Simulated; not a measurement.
# Charge state 0 of V_B-H2 in BP (F-43m)

Aim: the structure, spin and electronic states of V_B-H2 in BP (F-43m) with charge 0. The model is a cell of 64 host atoms with 1 B taken out and 2 H put in.

Method: plane-wave PAW DFT, LDA; relaxation and single points of a defect supercell.

## (1) The structure

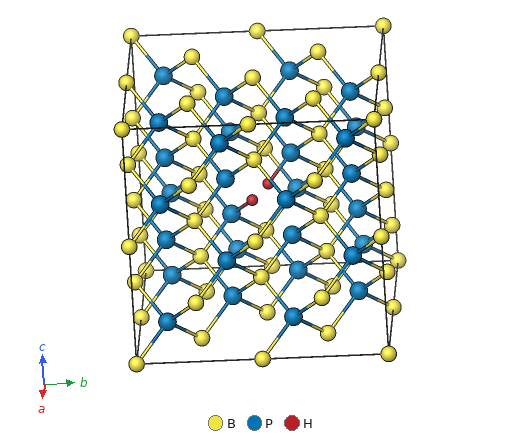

The cell as given, slightly off an axis (boron yellow, phosphorus blue, hydrogen red). Bonds to atoms that aren't drawn are left out. Some periodic images of atoms are drawn too.

The cell holds 65 atoms: 31 B, 32 P and 2 H. Cell: a = 8.982 Å, b = 8.982 Å, c = 8.982 Å, α = 90.0°, β = 90.0°, γ = 90.0°. It derives from BP (space group F-43m). Nearest the centre at fractional (0.500, 0.500, 0.500): H64 at 0.52 Å, H65 at 0.52 Å, P53 at 1.94 Å, P31 at 1.94 Å, P46 at 1.94 Å, P8 at 1.94 Å, B28 at 3.18 Å, B50 at 3.18 Å.

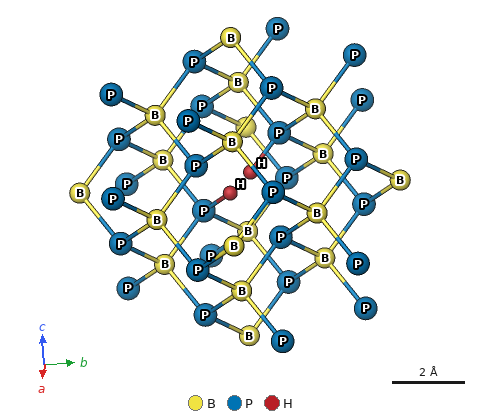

The atoms within 5 Å of the centre.

Known beforehand: the electronic dielectric constant, 9.31, and the static one, 9.42, computed on the host (DFPT, PBEsol, on the r2SCAN cell), and a cell off the functional's own equilibrium shifts the ionic part.

The cell's shortest repeat is 9.0 Å.

Spin is on, and the cell's moment is fixed at 1 μB.

## (2) Relaxation, LDA

Random displacements of about 0.05 Å break the site symmetry at the start, so that the relaxation can reach a distorted minimum if there is one. Forces are taken at the zone centre alone. The electron count is odd, so at least one spin is unpaired; this run locks the moment at 1 μB.

File q0_M1.relax_smeared/input.yaml:

```yaml
crystal:
  lattice:
    - [8.98158614, 0.0, 0.0]
    - [0.0, 0.0, -8.98158614]
    - [0.0, 8.98158614, 0.0]
  atoms:
    - { symbol: B, position: [0.0, 0.0, 0.0] }
    - { symbol: B, position: [0.0, 0.25, 0.25] }
    - { symbol: B, position: [0.25, 0.0, 0.25] }
    - { symbol: B, position: [0.25, 0.25, 0.0] }
    - { symbol: P, position: [0.125, 0.125, 0.375] }
    - { symbol: P, position: [0.125, 0.375, 0.125] }
    - { symbol: P, position: [0.375, 0.125, 0.125] }
    - { symbol: P, position: [0.375, 0.375, 0.375] }
    - { symbol: B, position: [0.0, 0.0, 0.5] }
    - { symbol: B, position: [0.0, 0.25, 0.75] }
    - { symbol: B, position: [0.25, 0.0, 0.75] }
    - { symbol: B, position: [0.25, 0.25, 0.5] }
    - { symbol: P, position: [0.125, 0.125, 0.875] }
    - { symbol: P, position: [0.125, 0.375, 0.625] }
    - { symbol: P, position: [0.375, 0.125, 0.625] }
    - { symbol: P, position: [0.375, 0.375, 0.875] }
    - { symbol: B, position: [0.0, 0.5, 0.0] }
    - { symbol: B, position: [0.0, 0.75, 0.25] }
    - { symbol: B, position: [0.25, 0.5, 0.25] }
    - { symbol: B, position: [0.25, 0.75, 0.0] }
    - { symbol: P, position: [0.125, 0.625, 0.375] }
    - { symbol: P, position: [0.125, 0.875, 0.125] }
    - { symbol: P, position: [0.375, 0.625, 0.125] }
    - { symbol: P, position: [0.375, 0.875, 0.375] }
    - { symbol: B, position: [0.0, 0.5, 0.5] }
    - { symbol: B, position: [0.0, 0.75, 0.75] }
    - { symbol: B, position: [0.25, 0.5, 0.75] }
    - { symbol: B, position: [0.25, 0.75, 0.5] }
    - { symbol: P, position: [0.125, 0.625, 0.875] }
    - { symbol: P, position: [0.125, 0.875, 0.625] }
    - { symbol: P, position: [0.375, 0.625, 0.625] }
    - { symbol: P, position: [0.375, 0.875, 0.875] }
    - { symbol: B, position: [0.5, 0.0, 0.0] }
    - { symbol: B, position: [0.5, 0.25, 0.25] }
    - { symbol: B, position: [0.75, 0.0, 0.25] }
    - { symbol: B, position: [0.75, 0.25, 0.0] }
    - { symbol: P, position: [0.625, 0.125, 0.375] }
    - { symbol: P, position: [0.625, 0.375, 0.125] }
    - { symbol: P, position: [0.875, 0.125, 0.125] }
    - { symbol: P, position: [0.875, 0.375, 0.375] }
    - { symbol: B, position: [0.5, 0.0, 0.5] }
    - { symbol: B, position: [0.5, 0.25, 0.75] }
    - { symbol: B, position: [0.75, 0.0, 0.75] }
    - { symbol: B, position: [0.75, 0.25, 0.5] }
    - { symbol: P, position: [0.625, 0.125, 0.875] }
    - { symbol: P, position: [0.625, 0.375, 0.625] }
    - { symbol: P, position: [0.875, 0.125, 0.625] }
    - { symbol: P, position: [0.875, 0.375, 0.875] }
    - { symbol: B, position: [0.5, 0.5, 0.0] }
    - { symbol: B, position: [0.5, 0.75, 0.25] }
    - { symbol: B, position: [0.75, 0.5, 0.25] }
    - { symbol: B, position: [0.75, 0.75, 0.0] }
    - { symbol: P, position: [0.625, 0.625, 0.375] }
    - { symbol: P, position: [0.625, 0.875, 0.125] }
    - { symbol: P, position: [0.875, 0.625, 0.125] }
    - { symbol: P, position: [0.875, 0.875, 0.375] }
    - { symbol: B, position: [0.5, 0.75, 0.75] }
    - { symbol: B, position: [0.75, 0.5, 0.75] }
    - { symbol: B, position: [0.75, 0.75, 0.5] }
    - { symbol: P, position: [0.625, 0.625, 0.875] }
    - { symbol: P, position: [0.625, 0.875, 0.625] }
    - { symbol: P, position: [0.875, 0.625, 0.625] }
    - { symbol: P, position: [0.875, 0.875, 0.875] }
    - { symbol: H, position: [0.466325, 0.466325, 0.466325] }
    - { symbol: H, position: [0.466325, 0.533675, 0.533675] }
  host:
    repeats: [2, 2, 2]
    atoms:
      - { symbol: B, position: [0.0, 0.0, 0.0] }
      - { symbol: B, position: [0.0, 0.5, 0.5] }
      # ... 6 more atoms of the perfect host
basis:
  ecutwfc: 420
  xc_grid: 2
hamiltonian:
  xc: lda
kpoints:
  mp_grid: { grid: [1, 1, 1] }
magnetization:
  spin_polarized: true
  initial_magnetization: 1
  spin_locking: { lock_magnetization: hard }
scf:
  occupations: { method: fermi_dirac, width: 0.01 }
  max_iter: 80
output:
  forces: true
  charged_corrections:
    epsilon: 9.31
    static_epsilon: 9.42
    defect_position: [0.5, 0.5, 0.5]
relax:
  f_tol: 0.01
  max_steps: 80
  random_displacement: { amplitude: 0.05, seed: 9891 }
checkpoint:
  write: "../q0_M1.relax_smeared.run"
  compress: false
  write_wavefunctions: true
  write_every: 100000
```

On the command line:

```
> dft run input.yaml --threads 4 --pin off --max-ram 9420MiB --backend cpu --events-out ev --progress --plain --runs-dir out
```

Numbers of over 12 decimals in the logs are rounded to 6 here.

What it wrote:

```text
[... repeated set-up lines and file paths are left out, and long positions are rounded to six places ...]
Engine: dft, aarch64-unknown-linux-gnu
Pseudopotentials: kind: paw
Pseudopotential: B, paw, valence charge 3, recommended cutoff 420 eV (normal), B.paw
Pseudopotential: P, paw, valence charge 5, recommended cutoff 420 eV (normal), P.paw
Pseudopotential: H, paw, valence charge 1, recommended cutoff 420 eV (normal), H.paw
Functional definition: SPW92
  exchange = slater_x
  correlation = pw_c
Crystal: 65 atoms, lattice volume = 724.535 Å³
Basis set: ecut = 420 eV, 14147 PW (Γ), exchange–correlation on 128×128×128 points (8 copies of the dense FFT grid, shifted against one another)
Bands: 193, of which v1, the nominal top of the filled ones, is band 128 counted from 1 (127 counted from 0)
Symmetry: 1 space group operations
k-points: 1
Non-local potential: B, projectors of the file, l = 0: 2, l = 1: 2, l = 2: 1
Non-local potential: P, projectors of the file, l = 0: 2, l = 1: 2, l = 2: 2
Non-local potential: H, projectors of the file, l = 0: 2, l = 1: 1
PAW form: soft (Blöchl's): semilocal exchange-correlation on the pseudo side does not see the compensation charge
PAW frozen core: B, regenerated for the run's functional, and the local potential with it (the file was generated under x = pbe(κ = 0.804, μ = 0.219515), c = pbe(β = 0.066725))
PAW frozen core: P, regenerated for the run's functional, and the local potential with it (the file was generated under x = pbe(κ = 0.804, μ = 0.219515), c = pbe(β = 0.066725))
PAW one-centre angular grid: B, 110 points (default); XC on 64 Gauss nodes
PAW one-centre angular grid: P, 110 points (default); XC on 64 Gauss nodes
PAW one-centre angular grid: H, 110 points (default); XC on 64 Gauss nodes
Initial density: superposition of atomic densities (chi_scale 0.1, normalization cell)
Starting moments: Σ|m| = 1 μB on 65 of 65 sites
Initial wavefunctions: pseudopotential atomic-orbital guess
Functional: x = slater, c = lda
SCF iter   1: F=—  HF=-27948.354615 eV  |F-HF|=—  |Δ(HF+E_count)|=         —  Δρ=4.90e-2 (↑4.90e-2 ↓4.90e-2)  dr2=7.58e1  dr2_m=4.93e-2  M=1.000 μB ∫|m|=1.008 μB  β_m=0.30  ethr=3.10e-3  ⟨swp⟩=6.0  Hψ=1780  notcnv=0  defer=96
preconditioner: auto → Resta (q_TF=auto, 2.292 Å⁻¹)  ε∞=4.9  [insulator: Δε(μ)=0.427 eV  Ē_g=11.148 eV  σ=0.010 eV  W_gap=1.00  n_scr=146 (ndim 8)  ℏωp=22.0 eV  f_vac=0.000  D(μ)=0.00/eV (n_scr^D=0)  ε∞_Penn≈4.9]
spin=Collinear: Resta preconditioning applied to the charge; magnetization (m = ρ↑ − ρ↓) channel mixes plain (no charge-response kernel on spin).
SCF iter   2: F=—  HF=-27932.338470 eV  |F-HF|=—  |Δ(HF+E_count)|=    1.60e1  Δρ=3.23e-2 (↑3.23e-2 ↓3.21e-2)  dr2=3.13e1  dr2_m=1.93e-2  M=1.000 μB ∫|m|=1.015 μB  β_m=0.56  ethr=3.10e-3  ⟨swp⟩=2.0  Hψ=710  notcnv=0  defer=116
SCF iter   3: F=—  HF=-27920.837448 eV  |F-HF|=—  |Δ(HF+E_count)|=    1.15e1  Δρ=5.72e-3 (↑5.72e-3 ↓5.62e-3)  dr2=9.82e-1  dr2_m=3.33e-4  M=1.000 μB ∫|m|=1.053 μB  β_m=0.70  ethr=3.10e-3  ⟨swp⟩=3.0  Hψ=548  notcnv=0  defer=116
SCF iter   4: F=—  HF=-27920.523763 eV  |F-HF|=—  |Δ(HF+E_count)|=   3.14e-1  Δρ=1.01e-3 (↑9.99e-4 ↓1.01e-3)  dr2=2.37e-2  dr2_m=3.67e-5  M=1.000 μB ∫|m|=1.068 μB  β_m=0.85  ethr=3.85e-4  ⟨swp⟩=3.0  Hψ=712  notcnv=0  defer=118
SCF iter   5: F=—  HF=-27920.525704 eV  |F-HF|=—  |Δ(HF+E_count)|=   1.94e-3  Δρ=2.14e-4 (↑2.06e-4 ↓2.14e-4)  dr2=1.94e-3  dr2_m=6.41e-6  M=1.000 μB ∫|m|=1.070 μB  β_m=0.86  ethr=9.29e-6  ⟨swp⟩=3.0  Hψ=374  notcnv=0  defer=118
SCF iter   6: F=—  HF=-27920.526445 eV  |F-HF|=—  |Δ(HF+E_count)|=   7.40e-4  Δρ=6.27e-5 (↑5.40e-5 ↓6.27e-5)  dr2=1.58e-4  dr2_m=1.14e-6  M=1.000 μB ∫|m|=1.070 μB  β_m=0.85  ethr=7.63e-7  ⟨swp⟩=2.0  Hψ=461  notcnv=0  defer=118
SCF iter   7: F=—  HF=-27920.526432 eV  |F-HF|=—  |Δ(HF+E_count)|=   1.23e-5  Δρ=1.39e-5 (↑1.32e-5 ↓1.39e-5)  dr2=5.02e-6  dr2_m=3.39e-8  M=1.000 μB ∫|m|=1.070 μB  β_m=0.86  ethr=6.19e-8  ⟨swp⟩=2.0  Hψ=479  notcnv=0  defer=118
SCF iter   8: F=—  HF=-27920.526432 eV  |F-HF|=—  |Δ(HF+E_count)|=   2.91e-7  Δρ=3.87e-6 (↑2.75e-6 ↓3.87e-6)  dr2=5.53e-7  dr2_m=9.65e-9  M=1.000 μB ∫|m|=1.070 μB  β_m=0.80  ethr=9.80e-10  ⟨swp⟩=4.0  Hψ=980  notcnv=0
SCF iter   9: F=-27920.526432 eV  HF=-27920.526432 eV  |F-HF|=1.41e-8  |Δ(HF+E_count)|=   6.42e-8  Δρ=9.03e-7 (↑7.20e-7 ↓9.03e-7)  dr2=3.03e-8  dr2_m=4.02e-10  M=1.000 μB ∫|m|=1.070 μB  ethr=2.17e-10  ⟨swp⟩=3.0  Hψ=670  notcnv=0
SCF 1 converged in 9 iterations: F = -27920.526432 eV  dr2 = 3.03e-8
  greatest PAW one-centre occupation: 0.781 electrons in one spin orbital (limit 2), on the P atom at site 45 (counted from 0), in its partial waves of l = 0
relax step   1: F+E_penalty+E_count = -27920.52643207 eV  Δ(F+E_penalty+E_count) = +0.000e0 eV  max|allowed force component| = 4.039e0 eV/Å  Δτ_max = 0.0000 Å  (9 SCF iters, dr2 threshold 2.50e-6 eV, accepted)
[... the SCF cycles and remarks between the steps are left out from here to the last step ...]
relax step   2: F+E_penalty+E_count = -27923.15678863 eV  Δ(F+E_penalty+E_count) = -2.630e0 eV  max|allowed force component| = 1.652e0 eV/Å  Δτ_max = 0.1937 Å  (6 SCF iters, dr2 threshold 1.00e-4 eV, accepted)
relax step   3: F+E_penalty+E_count = -27923.51864437 eV  Δ(F+E_penalty+E_count) = -3.619e-1 eV  max|allowed force component| = 2.596e0 eV/Å  Δτ_max = 0.2000 Å  (5 SCF iters, dr2 threshold 1.00e-4 eV, accepted)
relax step   4: F+E_penalty+E_count = -27923.92541070 eV  Δ(F+E_penalty+E_count) = -4.068e-1 eV  max|allowed force component| = 5.103e-1 eV/Å  Δτ_max = 0.1738 Å  (5 SCF iters, dr2 threshold 1.00e-4 eV, accepted)
relax step   5: F+E_penalty+E_count = -27923.95422128 eV  Δ(F+E_penalty+E_count) = -2.881e-2 eV  max|allowed force component| = 3.130e-1 eV/Å  Δτ_max = 0.2000 Å  (6 SCF iters, dr2 threshold 1.63e-5 eV, accepted)
relax step   6: F+E_penalty+E_count = -27923.96144443 eV  Δ(F+E_penalty+E_count) = -7.223e-3 eV  max|allowed force component| = 1.341e-1 eV/Å  Δτ_max = 0.1347 Å  (5 SCF iters, dr2 threshold 6.12e-6 eV, accepted)
relax step   7: F+E_penalty+E_count = -27923.96002660 eV  Δ(F+E_penalty+E_count) = +1.418e-3 eV  max|allowed force component| = 1.376e-1 eV/Å  Δτ_max = 0.0849 Å  (5 SCF iters, dr2 threshold 3.30e-6 eV, rejected (line search))
relax step   8: F+E_penalty+E_count = -27923.96909304 eV  Δ(F+E_penalty+E_count) = -7.649e-3 eV  max|allowed force component| = 2.262e-2 eV/Å  Δτ_max = 0.0410 Å  (6 SCF iters, accepted)
relax step   9: F+E_penalty+E_count = -27923.96949359 eV  Δ(F+E_penalty+E_count) = -4.005e-4 eV  max|allowed force component| = 1.347e-2 eV/Å  Δτ_max = 0.0188 Å  (5 SCF iters, accepted)
relax step  10: F+E_penalty+E_count = -27923.96951495 eV  Δ(F+E_penalty+E_count) = -2.136e-5 eV  max|allowed force component| = 1.905e-2 eV/Å  Δτ_max = 0.0232 Å  (5 SCF iters, accepted)
relax step  11: F+E_penalty+E_count = -27923.96965955 eV  Δ(F+E_penalty+E_count) = -1.446e-4 eV  max|allowed force component| = 9.543e-3 eV/Å  Δτ_max = 0.0022 Å  (4 SCF iters, dr2 threshold 1.29e-7 eV, accepted)
iter 1 solved again at ethr=1.05e-11 eV; its pass at ethr=3.10e-3 eV (dr2=2.67e-8 eV) is discarded
SCF iter   1: F=—  HF=-27923.969660 eV  |F-HF|=—  |Δ(HF+E_count)|=         —  Δρ=1.08e-6 (↑1.08e-6 ↓1.06e-6)  dr2=2.67e-8  dr2_m=3.01e-10  M=1.000 μB ∫|m|=1.068 μB  β_m=0.30  ethr=1.05e-11  ⟨swp⟩=1.0  Hψ=1072  notcnv=0  defer=118
SCF iter   2: F=-27923.969660 eV  HF=-27923.969660 eV  |F-HF|=3.10e-9  |Δ(HF+E_count)|=   1.49e-9  Δρ=8.11e-7 (↑8.11e-7 ↓7.97e-7)  dr2=1.45e-8  dr2_m=1.83e-10  M=1.000 μB ∫|m|=1.068 μB  ethr=1.05e-11  ⟨swp⟩=2.0  Hψ=541  notcnv=0
SCF 12 converged in 2 iterations: F = -27923.969660 eV  dr2 = 1.45e-8
relax step  12: F+E_penalty+E_count = -27923.96965955 eV  Δ(F+E_penalty+E_count) = -2.616e-9 eV  max|allowed force component| = 9.542e-3 eV/Å  Δτ_max = 0.0000 Å  (2 SCF iters, accepted)
NSCF: frozen V_eff on 1 k-points
the band table was solved once a step of the walk had ended and its energy, with any forces and stress, was formed, with the checks that follow a solve (2040 applications of the Hamiltonian). They found nothing against the state; [...]
SCF converged after 2 iterations
Magnetization: 1.0000 μB (128.0000 up, 127.0000 down)
Absolute magnetization: 1.0714 μB (∫|ρ↑−ρ↓|, with the PAW one-centre terms)
Spin contamination: 0.0014 ħ² per cell (⟨S²⟩ above its minimum at these occupations)
Per-site moments (μB) at R_I (Å): [(0.00465935, 0.801503), (0.00252101, 0.800318), (0.0036542, 0.800350), [... 62 left out ...]
Free energy (F): -27923.969660 eV
Harris-Foulkes:  -27923.969660 eV  (|F-HF|=3.10e-9)
Internal energy: -27923.969660 eV  (E = F + TS)
E sigma→0 (E₀):  -27923.969660 eV
Fermi energy:    10.083769 (↑ 10.273742, ↓ 9.942336) eV
--- Per-component energies (eV) ---
  E_band       = 731.415117
  E_kinetic    = 3967.139692
  E_local      = -2252.192821  (includes V_loc(G=0)·N_el)
  E_nonlocal   = 1497.402713
  E_hartree    = 559.024931
  E_xc         = -3028.841598
  E_vxc        = -3230.882214  (∫ρ·V_xc dr)
  E_paw        = -19538.396896  (= ΣΔE_a)
  E_vpaw       = -368.099831  (= ΣTr[D̂ρ^β])
  E_aug_tail   = -0.002410  (compensation charges beyond the density's cutoff)
  E_ewald      = -9133.279380
  E_core_change = 5.176111  (= ΣΔE_core)
  E_smearing   = -0.000000  (= −TS)
  E_closure    = 0.000000  (closes the sum)
  Σ components = -27923.969660   (vs F -27923.969660, Δ=0.00e0)
--- Forces (eV/Å), atoms counted from 1 ---
  atom   1  B      0.00114334    -0.00005258    -0.00034854
  atom   2  B     -0.00000143    -0.00039625     0.00051254
  [... 5 atoms left out ...]
  atom   8  P      0.00954188     0.00523899    -0.00135427
  [... 10 atoms left out ...]
  atom  19  B     -0.00278209    -0.00061288    -0.00003091
  [... 7 atoms left out ...]
  atom  27  B     -0.00088097     0.00031370    -0.00072909
  [... 3 atoms left out ...]
  atom  31  P      0.00760530    -0.00473869     0.00163135
  [... 10 atoms left out ...]
  atom  42  B      0.00397899     0.00189654     0.00226806
  [... 1 atom left out ...]
  atom  44  B     -0.00159815    -0.00075620    -0.00020302
  [... 1 atom left out ...]
  atom  46  P     -0.00257336    -0.00058938    -0.00040510
  [... 6 atoms left out ...]
  atom  53  P     -0.00336810    -0.00099435     0.00212343
  [... 10 atoms left out ...]
  atom  64  H     -0.00282171    -0.00292654     0.00094497
  atom  65  H     -0.00291639     0.00272024    -0.00076494
  max |Σ_I F_I| component: 1.57e-5 eV/Å
--- Band table (eV) ---
  k-point 0 ↑: bands = ["-6.2822", "-4.8605", "-4.8058", "-4.7951", [... 185 left out ...] "16.0564", "16.0723", "16.1320", "16.1350"]
  k-point 0 ↓: bands = ["-6.2675", "-4.8523", "-4.7932", "-4.7815", [... 185 left out ...] "16.0742", "16.0909", "16.1461", "16.1526"]
--- Relaxed structure (12 steps of the walk, 11 accepted, 0 SCFs on fresh bases) ---
  F+E_penalty+E_count = -27923.96965955 eV   max|allowed force component| = 9.542e-3 eV/Å
  atoms:
    - { symbol: B, position: [-0.000164, 0.000374, 0.000104] }
    - { symbol: B, position: [-0.000822, 0.250122, 0.249742] }
    [... 5 atoms left out ...]
    - { symbol: P, position: [0.365462, 0.360805, 0.365730] }
    [... 10 atoms left out ...]
    - { symbol: B, position: [0.249819, 0.501444, 0.250565] }
    [... 7 atoms left out ...]
    - { symbol: B, position: [0.249815, 0.499305, 0.749638] }
    [... 3 atoms left out ...]
    - { symbol: P, position: [0.365480, 0.639950, 0.634473] }
    [... 10 atoms left out ...]
    - { symbol: B, position: [0.499643, 0.250857, 0.749199] }
    [... 1 atom left out ...]
    - { symbol: B, position: [0.750795, 0.249492, 0.500590] }
    [... 1 atom left out ...]
    - { symbol: P, position: [0.634065, 0.370714, 0.631084] }
    [... 6 atoms left out ...]
    - { symbol: P, position: [0.634064, 0.630039, 0.369129] }
    [... 10 atoms left out ...]
    - { symbol: H, position: [0.470678, 0.425453, 0.462195] }
    - { symbol: H, position: [0.470708, 0.575319, 0.538005] }
```

It took 57 s on 4 threads of Arm Neoverse V1, shared host; peak memory 1.1 GiB; 3.7 min of CPU time.

The steps of the relaxation:

```
step  energy less that of the first step (eV)  largest force component (eV/Å)
   1                                   0.0000                          4.0393
   2                                  -2.6304                          1.6519
   3                                  -2.9922                          2.5960
   4                                  -3.3990                          0.5103
   5                                  -3.4278                          0.3130
   6                                  -3.4350                          0.1341
   7                                  -3.4336                          0.1376
   8                                  -3.4427                          0.0226
   9                                  -3.4431                          0.0135
  10                                  -3.4431                          0.0191
  11                                  -3.4432                          0.0095
  12                                  -3.4432                          0.0095
```

Relaxation step 7 was tried and not accepted.

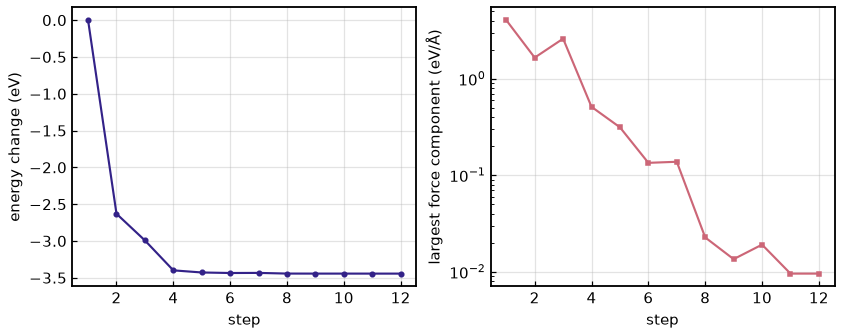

Energy and largest force along the relaxation.

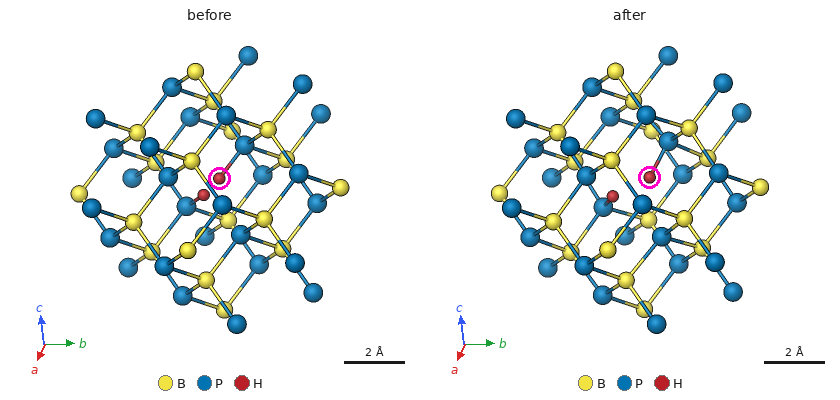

Before and after: the atoms that start within 5 Å of the centre. H65, which moves most, is ringed if it is among them.

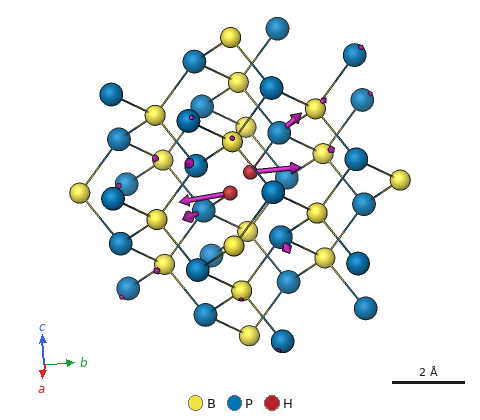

Displacements in the relaxation from the typed sites near the centre, exaggerated, the mean shift taken out; the longest in the cell stands for 0.37 Å.

The atoms that moved most (Å, from the sites as typed, ahead of the random displacement, the mean shift of all atoms taken out):

```
atom      dx      dy      dz  length
 H65   0.039   0.038  -0.371   0.375
 H64   0.039  -0.038   0.370   0.374
  P8  -0.086  -0.084   0.131   0.178
 P31  -0.086   0.084  -0.131   0.178
 P46   0.081   0.054   0.042   0.106
 P53   0.081  -0.054  -0.042   0.106
 B28  -0.043   0.005  -0.044   0.062
 B12  -0.043  -0.005   0.044   0.062
```

The largest force component ends at 0.0095 eV/Å, within the tolerance of 0.01 eV/Å. The energy fell by 3.44 eV, counted from the randomly displaced start.

Neighbours of the ideal centre at the end:

```
atom  distance (Å)
 H64         0.796
 H65         0.802
 P46         2.046
 P53         2.048
  P8         2.116
 P31         2.121
 B42         3.165
 B50         3.168
 B19         3.173
 B27         3.174
 B44         3.184
 B59         3.188
 B51         3.201
 B58         3.202
```

Neighbours of the added atoms: H64: P8 1.41, H65 1.51, P46 2.17 Å; H65: P31 1.41, H64 1.51, P53 2.17 Å.

(Continued in part 2 of 2.)

[Logs are printed without paths, hosts, clocks, repeated set-up lines and the standing remarks that a program may print on its own settings, such as how far it seeks lower states.]

[Hosts, paths, dates, database ids (printed as entryN), source tags and the programs' standing remarks are cut or masked in the printed files.]

[A defect's name tells the site on which it was built; relaxed atoms can leave that site.]

[For some hosts the program warned that the k-mesh of the response run may be too coarse for force constants and the static dielectric constant; such warnings are not shown here.]
